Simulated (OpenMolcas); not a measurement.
**Ne⁶⁺: multiconfigurational calculation**

Ne⁶⁺. Computed at this level: state-averaged SS-CASPT2, IPEA shift 0.4, imaginary shift 0.3 hartree, closed shells 1s correlated, active space 2 electrons in the shells 2s 2p, basis ANO-RCC-VDZ, DKH4 scalar Hamiltonian, spin-orbit coupling by RASSI with atomic mean-field integrals (OpenMolcas).

### Input file
```
&GATEWAY
Coord
1

Ne 0.0 0.0 0.0
Basis=ANO-RCC-VDZ
Group=XYZ
NoMove
AngMom=0.0 0.0 0.0
AMFI
&SEWARD
Relativistic=R04O02
&RASSCF
FileOrb=start.orb
Symmetry=1
Spin=1
nActEl=2 0 0
Inactive=1 0
Ras2=1 3
CIRoot=1 1 1
SDav=7
CIMx=300
Iter=120 100
PrWF=0.3
OrbListing=Nothing
MaxOrb=0
Atom
>>> COPY $Project.JobIph JOB001
&RASSCF
FileOrb=start.orb
Symmetry=2
Spin=3
nActEl=2 0 0
Inactive=1 0
Ras2=1 3
CIRoot=3 3 1
SDav=3
CIMx=300
Iter=120 100
PrWF=0.3
OrbListing=Nothing
MaxOrb=0
Atom
>>> COPY $Project.JobIph JOB002
&RASSI
NrOfJobIphs=2 1 3
1
1 2 3
IphNames
JOB001
JOB002
EJob
SpinOrbit
DIPRint=1.0
SOCoupling=1000.0
Subsets=2
MEES
Property=10
'ANGMOM' 1 'ANGMOM' 2 'ANGMOM' 3 'MLTPL  1' 1 'MLTPL  1' 2 'MLTPL  1' 3
'AMFI' 1 'AMFI' 2 'AMFI' 3 'MLTPL  2' 6
SOProperty=3
'ANGMOM' 1 'ANGMOM' 2 'ANGMOM' 3
>>> COPY JOB001 $Project.JobIph
&CASPT2
Multistate=1 1
Frozen=0 0
IPEA=0.4
Imaginary=0.3
MaxIter=60
WThr=0.0 0.3 0.05
PrWF=0.5
NoMix
>>> COPY JOB002 $Project.JobIph
&CASPT2
Multistate=3 1 2 3
Frozen=0 0
IPEA=0.4
Imaginary=0.3
MaxIter=60
WThr=0.0 0.3 0.05
PrWF=0.5
NoMix
```

The file start.orb holds starting orbitals from an earlier step. A driver script formed the levels outside the program, from RASSI's spin-orbit matrix and the CASPT2 energies (for multi-state variants, the effective Hamiltonian), averaged over the components of each term or state. The log and the time are those of the CASPT2 step.

Hardware: 1 thread of Arm Neoverse V1, 24 GiB of memory available, shared host.

Command:
```bash
OMP_NUM_THREADS=1 MOLCAS_MEM=2252 MOLCAS_PROJECT=a pymolcas a.inp > a.log  # once for each step of the input, in one work folder
```

### Log (extracts)
```
--- CASPT2 ---
Orbital specifications:
      -----------------------

      Symmetry species                           1   2
                                                ag  au
      Frozen orbitals                            0   0
      Inactive orbitals                          1   0
      Active orbitals                            1   3
      Secondary orbitals                         1   3
      Deleted orbitals                           0   0
      Number of basis functions                  3   6
Type of calculation                        SS-CASPT2
      Fock operator                              state-specific
      IPEA shift                                 0.40
      Real shift                                 0.00
      Imaginary shift                            0.30
      The input orbitals will be transformed to quasi-canonical
Reference energy:        -110.3640925757
      E2 (Non-variational):      -0.0013206518
      Shift correction:          -0.0000004524
      E2 (Variational):          -0.0013211043
      Total energy:            -110.3654136800
      Residual norm:              0.0000001969
      Reference weight:           0.99994
      Contributions to the CASPT2 correlation energy
      Active & Virtual Only:         -0.0005141673
      One Inactive Excited:          -0.0002667081
      Two Inactive Excited:          -0.0005397765
::    CASPT2 Root  1     Total energy:   -110.36541368
--- CASPT2 ---
Orbital specifications:
      -----------------------

      Symmetry species                           1   2
                                                ag  au
      Frozen orbitals                            0   0
      Inactive orbitals                          1   0
      Active orbitals                            1   3
      Secondary orbitals                         1   3
      Deleted orbitals                           0   0
      Number of basis functions                  3   6
Type of calculation                        MS-CASPT2
      Fock operator                              state-specific
      IPEA shift                                 0.40
      Real shift                                 0.00
      Imaginary shift                            0.30
      The input orbitals will be transformed to quasi-canonical
Reference energy:        -109.8277036280
      E2 (Non-variational):      -0.0016615099
      Shift correction:          -0.0000003472
      E2 (Variational):          -0.0016618570
      Total energy:            -109.8293654850
      Residual norm:              0.0000008363
      Reference weight:           0.99994
      Contributions to the CASPT2 correlation energy
      Active & Virtual Only:         -0.0002690854
      One Inactive Excited:          -0.0006931828
      Two Inactive Excited:          -0.0006992416
Reference energy:        -109.8277036280
      E2 (Non-variational):      -0.0016615099
      Shift correction:          -0.0000003472
      E2 (Variational):          -0.0016618570
      Total energy:            -109.8293654850
      Residual norm:              0.0000008363
      Reference weight:           0.99994
      Contributions to the CASPT2 correlation energy
      Active & Virtual Only:         -0.0002690854
      One Inactive Excited:          -0.0006931828
      Two Inactive Excited:          -0.0006992416
::    CASPT2 Root  1     Total energy:   -109.82936549
::    CASPT2 Root  2     Total energy:   -109.82936549
::    CASPT2 Root  3     Total energy:   -109.82936549
::    MS-CASPT2 Root  1     Total energy:   -109.82936549
::    MS-CASPT2 Root  2     Total energy:   -109.82936549
::    MS-CASPT2 Root  3     Total energy:   -109.82936549
```

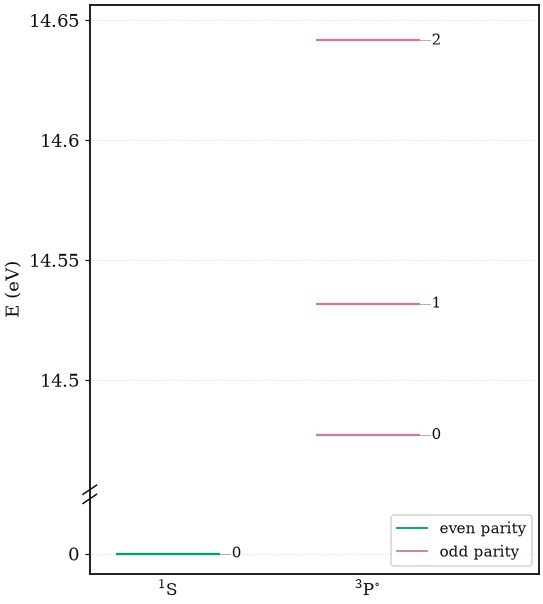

Figure 1. Level diagram of Ne VII (Ne⁶⁺). The lowest level is 2s² ¹S₀. The first excited level, 2s 2p ³P°₀, lies at 14.5 eV. It is also the lowest level of opposite parity. The leading LS term holds 100 % of a level on average.

| Configuration | Level | E (eV) | LS purity (%) |
| --- | --- | --- | --- |
| 2s² | ¹S₀ | 0 | 100 |
| 2s 2p | ³P°₀ | 14.48 | 100 |
| 2s 2p | ³P°₁ | 14.53 | 100 |
| 2s 2p | ³P°₂ | 14.64 | 100 |

### Results in brief

- outcome: converged
- lowest level: 2s² ¹S₀
- first excited level: 2s 2p ³P°₀, 116,764 cm⁻¹
- energy of the lowest spin-free term: −110.36541 hartree
- energy of the lowest spin-orbit level: −110.36541 hartree
- CASPT2 correlation energy: −0.0013 hartree
- largest spread among components of a term: 0.0 cm⁻¹
- lowest reference weight: 1.000
- wall time: 0.68 s

### Remarks

The run is of multi-state type; this report uses its single-state energies. To bear in mind: small basis contracted for the neutral atom, rough for a high charge; only configurations of the active space are included.
